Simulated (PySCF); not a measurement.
# Property calculation, with input and output: CH4Si

The run: property calculation of CH4Si, SMILES C[SiH]. Method and program: AM05/cc-pV(D+d)Z, RKS (PySCF 2.14.0).

The geometry was optimised with TPSS/DZVP2.

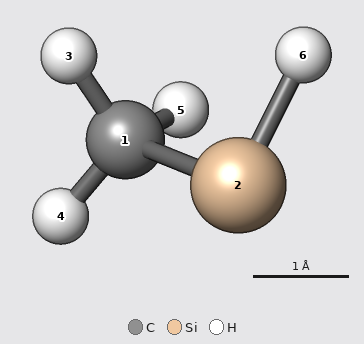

The input geometry (ball-and-stick view, seen at a tilt; atoms are numbered from 1 in the order of the input).

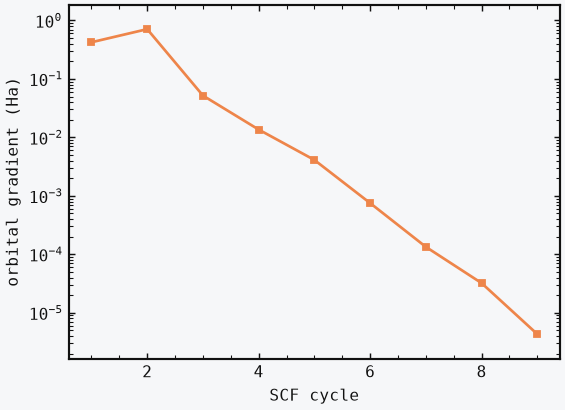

Convergence of the self-consistent field: orbital gradient against the SCF cycle. The residual falls almost steadily, with no more than small rises.

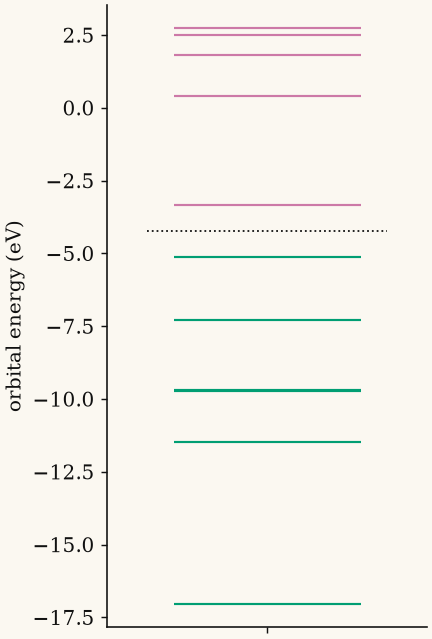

Orbital energies near the frontier; the dotted line parts filled from empty levels, and levels within 0.02 eV of each other stand side by side. Highest filled −5.12 eV, lowest empty −3.32 eV, 1.80 eV apart.

The input that produced these results follows, with the program's output.

## Input (run.py)
```python
import numpy
from pyscf import gto, scf, dft, lo

system = gto.Mole()
system.atom = [
    ('C', (-0.094052, -0.363050, -0.367098)),
    ('Si', (0.976966, 0.150810, 1.139808)),
    ('H', (-1.157326, -0.396998, -0.077399)),
    ('H', (0.186543, -1.330121, -0.798479)),
    ('H', (-0.030005, 0.408874, -1.151841)),
    ('H', (0.229554, 1.472332, 1.352062)),
]
system.verbose = 4
system.basis = 'cc-pv(d+d)z'
system.max_memory = 1860
system.spin = 0
system.build()

ks = dft.RKS(system)
ks.xc = 'gga_x_am05,gga_c_am05'
ks = ks.density_fit(auxbasis='def2-universal-jkfit')
ks.kernel()

energy = ks.e_tot
print(f'total energy: {energy:.8f} hartree')
dip = ks.dip_moment()
pop, q = ks.mulliken_pop()
quad = ks.quad_moment()
occ = ks.mo_coeff[:, ks.mo_occ > 0]
iaos = lo.vec_lowdin(lo.iao.iao(system, occ), ks.get_ovlp())
c = iaos.T @ ks.get_ovlp() @ occ
pop_iao, q_iao = scf.hf.mulliken_pop(lo.iao.reference_mol(system), (c * ks.mo_occ[ks.mo_occ > 0]) @ c.T, numpy.eye(c.shape[0]), verbose=0)
print('IAO charges', numpy.round(q_iao, 4))
```

Run as:
```bash
OMP_NUM_THREADS=1 python run.py
```

## Log
```
PySCF version 2.14.0

[INPUT] num. atoms = 6
[INPUT] num. electrons = 24
[INPUT] charge = 0
[INPUT] spin (= nelec alpha-beta = 2S) = 0
[INPUT] symmetry False subgroup None
[INPUT] Mole.unit = angstrom
[INPUT] Symbol           X                Y                Z      unit          X                Y                Z       unit  Magmom
[INPUT]  1 C     -0.094052000000  -0.363050000000  -0.367098000000 AA   -0.177732521468  -0.686065069523  -0.693714680876 Bohr   0.0
[INPUT]  2 Si     0.976966000000   0.150810000000   1.139808000000 AA    1.846198173012   0.284989596846   2.153924954588 Bohr   0.0
[INPUT]  3 H     -1.157326000000  -0.396998000000  -0.077399000000 AA   -2.187029176838  -0.750217492000  -0.146262912315 Bohr   0.0
[INPUT]  4 H      0.186543000000  -1.330121000000  -0.798479000000 AA    0.352515180455  -2.513564402533  -1.508906626217 Bohr   0.0
[INPUT]  5 H     -0.030005000000   0.408874000000  -1.151841000000 AA   -0.056701232368   0.772659879455  -2.176664029045 Bohr   0.0
[INPUT]  6 H      0.229554000000   1.472332000000   1.352062000000 AA    0.433794190798   2.782304244433   2.555026883432 Bohr   0.0

nuclear repulsion = 48.1154589378117
number of shells = 14
number of NR pGTOs = 100
number of NR cGTOs = 57
basis = cc-pv(d+d)z
ecp = {}

******** <class 'pyscf.df.df_jk.DFRKS'> ********
method = DFRKS
initial guess = minao
damping factor = 0
level_shift factor = 0
DIIS = <class 'pyscf.scf.diis.CDIIS'>
diis_start_cycle = 1
diis_space = 8
diis_damp = 0
SCF conv_tol = 1e-09
SCF conv_tol_grad = None
SCF max_cycles = 50
direct_scf = False
XC library pyscf.dft.libxc version 7.0.0
    S. Lehtola, C. Steigemann, M. J.T. Oliveira, and M. A.L. Marques.,  SoftwareX 7, 1–5 (2018)
XC functionals = gga_x_am05,gga_c_am05
    R. Armiento and A. E. Mattsson.,  Phys. Rev. B 72, 085108 (2005)
    R. Armiento and A. E. Mattsson.,  Phys. Rev. B 72, 085108 (2005)
radial grids:
    Treutler-Ahlrichs [JCP 102, 346 (1995); DOI:10.1063/1.469408] (M4) radial grids

becke partition: Becke, JCP 88, 2547 (1988); DOI:10.1063/1.454033
pruning grids: <function nwchem_prune>
grids dens level: 3
symmetrized grids: False
atomic radii adjust function: <function treutler_atomic_radii_adjust>
small_rho_cutoff = 0
Set gradient conv threshold to 3.16228e-05
Initial guess from minao.
tot grids = 72536
init E= -328.399041597204
  HOMO = -0.223577188548124  LUMO = -0.134247507925377  gap/eV = 2.43078
cycle= 1 E= -328.490293097772  delta_E= -0.0913  |g|= 0.424  |ddm|= 4.19
  HOMO = -0.163996502528049  LUMO = -0.115647928534454  gap/eV = 1.31563
cycle= 2 E= -328.386031129648  delta_E= 0.104  |g|= 0.71  |ddm|= 1.91
  HOMO = -0.181505611621383  LUMO = -0.118438670212991  gap/eV = 1.71614
cycle= 3 E= -328.53967334578  delta_E= -0.154  |g|= 0.0519  |ddm|= 1.22
  HOMO = -0.188837076452551  LUMO = -0.122803141320012  gap/eV = 1.79687
cycle= 4 E= -328.540784865043  delta_E= -0.00111  |g|= 0.0136  |ddm|= 0.163
  HOMO = -0.18841219736146  LUMO = -0.122222879144325  gap/eV = 1.80110
cycle= 5 E= -328.540861718261  delta_E= -7.69e-05  |g|= 0.00411  |ddm|= 0.0388
  HOMO = -0.187995377844362  LUMO = -0.121979864016541  gap/eV = 1.79637
cycle= 6 E= -328.540867876686  delta_E= -6.16e-06  |g|= 0.000752  |ddm|= 0.011
  HOMO = -0.188079304250735  LUMO = -0.122089609450802  gap/eV = 1.79567
cycle= 7 E= -328.540868083229  delta_E= -2.07e-07  |g|= 0.000134  |ddm|= 0.00265
  HOMO = -0.188057415420499  LUMO = -0.122064849617574  gap/eV = 1.79575
cycle= 8 E= -328.54086808977  delta_E= -6.54e-09  |g|= 3.22e-05  |ddm|= 0.00055
  HOMO = -0.188062748110784  LUMO = -0.122069775008297  gap/eV = 1.79576
cycle= 9 E= -328.540868090119  delta_E= -3.49e-10  |g|= 4.31e-06  |ddm|= 9.57e-05
  HOMO = -0.188063136554919  LUMO = -0.122069952283382  gap/eV = 1.79577
Extra cycle  E= -328.540868090111  delta_E= 7.45e-12  |g|= 5.99e-06  |ddm|= 2.79e-05
converged SCF energy = -328.540868090111
total energy: -328.54086809 hartree
Dipole moment(X, Y, Z, Debye): -0.83289, -0.07994, -0.93199
 ** Mulliken pop  **
pop of  0 C 1s            2.01666
pop of  0 C 2s            1.46926
pop of  0 C 3s           -0.31786
pop of  0 C 2px           1.21286
pop of  0 C 2py           1.21714
pop of  0 C 2pz           1.21866
pop of  0 C 3px          -0.17340
pop of  0 C 3py          -0.19186
pop of  0 C 3pz          -0.15704
pop of  0 C 3dxy          0.00089
pop of  0 C 3dyz          0.00742
pop of  0 C 3dz^2         0.00093
pop of  0 C 3dxz          0.00219
pop of  0 C 3dx2-y2       0.00705
pop of  1 Si 1s           1.99987
pop of  1 Si 2s           2.02367
pop of  1 Si 3s           1.86759
pop of  1 Si 4s          -0.07073
pop of  1 Si 2px          2.00378
pop of  1 Si 2py          2.00378
pop of  1 Si 2pz          2.00423
pop of  1 Si 3px          0.82407
pop of  1 Si 3py          0.94349
pop of  1 Si 3pz          0.70624
pop of  1 Si 4px         -0.15406
pop of  1 Si 4py         -0.25338
pop of  1 Si 4pz         -0.17055
pop of  1 Si 3dxy         0.00116
pop of  1 Si 3dyz         0.00043
pop of  1 Si 3dz^2        0.00096
pop of  1 Si 3dxz         0.00123
pop of  1 Si 3dx2-y2      0.00057
pop of  1 Si 4dxy         0.03223
pop of  1 Si 4dyz         0.01710
pop of  1 Si 4dz^2        0.03272
pop of  1 Si 4dxz         0.03575
pop of  1 Si 4dx2-y2      0.01940
pop of  2 H 1s            1.19704
pop of  2 H 2s           -0.31414
pop of  2 H 2px           0.01562
pop of  2 H 2py           0.00679
pop of  2 H 2pz           0.00874
pop of  3 H 1s            1.20612
pop of  3 H 2s           -0.31398
pop of  3 H 2px           0.00749
pop of  3 H 2py           0.01396
pop of  3 H 2pz           0.00837
pop of  4 H 1s            1.19700
pop of  4 H 2s           -0.31413
pop of  4 H 2px           0.00756
pop of  4 H 2py           0.01146
pop of  4 H 2pz           0.01212
pop of  5 H 1s            1.26476
pop of  5 H 2s           -0.20627
pop of  5 H 2px           0.00279
pop of  5 H 2py           0.00523
pop of  5 H 2pz           0.00101
 ** Mulliken atomic charges  **
charge of    0C =     -0.31291
charge of    1Si =      0.13046
charge of    2H =      0.08596
charge of    3H =      0.07803
charge of    4H =      0.08598
charge of    5H =     -0.06753
Traceless quadrupole moment (Debye*A):

IAO charges [-0.7049  0.3284  0.1681  0.1551  0.1682 -0.1147]
```

## Key numbers

| quantity | value |
| --- | --- |
| outcome | converged |
| total energy | −328.540868 hartree |
| basis functions | 57 |
| HOMO | −5.12 eV |
| LUMO | −3.32 eV |
| dipole moment | 1.25 D |
| hardware | 1 thread of AMD EPYC (Zen 3), 189 GiB of memory available, shared host |
| wall time | 9.3 s |
| peak memory | 0.27 GiB |
